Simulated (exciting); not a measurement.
# X-ray absorption near the Sn L₃ edge of SnF₄ from the Bethe–Salpeter equation

SnF₄, tetragonal, space group I4/mmm (No. 139), a = 4.050 Å and c = 7.930 Å. The absorbing Sn atom has six F at 1.88 to 2.02 Å as nearest neighbours. The Sn L₃ edge comes from the Bethe–Salpeter equation on LDA bands in exciting, an all-electron program, with 24 empty bands on 3 × 3 × 4 k-points and a Lorentzian half width of 1.38 eV. The curves differ in how much of the interaction between the excited electron and the core hole they keep.

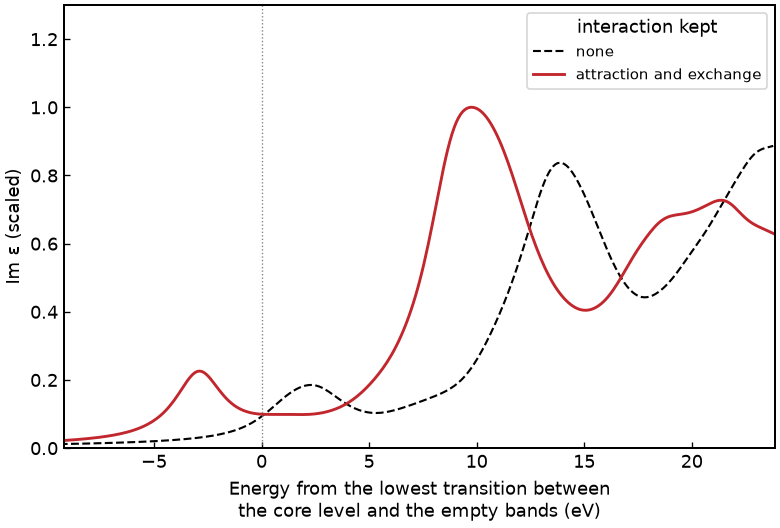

In the range drawn the curve without any interaction is highest at the end of the range, the one with the full interaction at 9.8 eV. Of the absorption drawn, the part below 3 eV rises from 7 to 9 %. The small maximum at −2.9 eV lies under the onset: there the electron is bound to the core hole. On 36 k-points such energies aren't converged. Leaving out the exchange part of the interaction changes the curve by at most 1 % of its height. Fine structure above the first lines is partly a ripple of the mesh. The computed onset is no measured edge energy, so only energy differences are shown.

Measured cost of this study's runs, whether or not they are used above (exciting, LDA, LAPW, SnF4, 5 atoms), on shared hosts:

| run | k-mesh | empty bands | hardware | runs | wall time |
| --- | --- | --- | --- | --- | --- |
| SCF | 4×4×4 | – | 2 MPI ranks of Arm Neoverse V2 | 2 | 2.1 min each |
| core-level BSE | 3×3×4 | 24 | 2 MPI ranks of Arm Neoverse V2 | 1 | 22 min |
| independent-particle core spectrum, from stored matrix elements | 3×3×4 | 24 | 2 threads of Arm Neoverse V2 | 1 | 1.5 s |
| core-level BSE without exchange, from stored matrix elements | 3×3×4 | 24 | 2 threads of Arm Neoverse V2 | 1 | 33 s |

Each time is that of one step. Some steps read the files of earlier runs, which need not all be listed here.
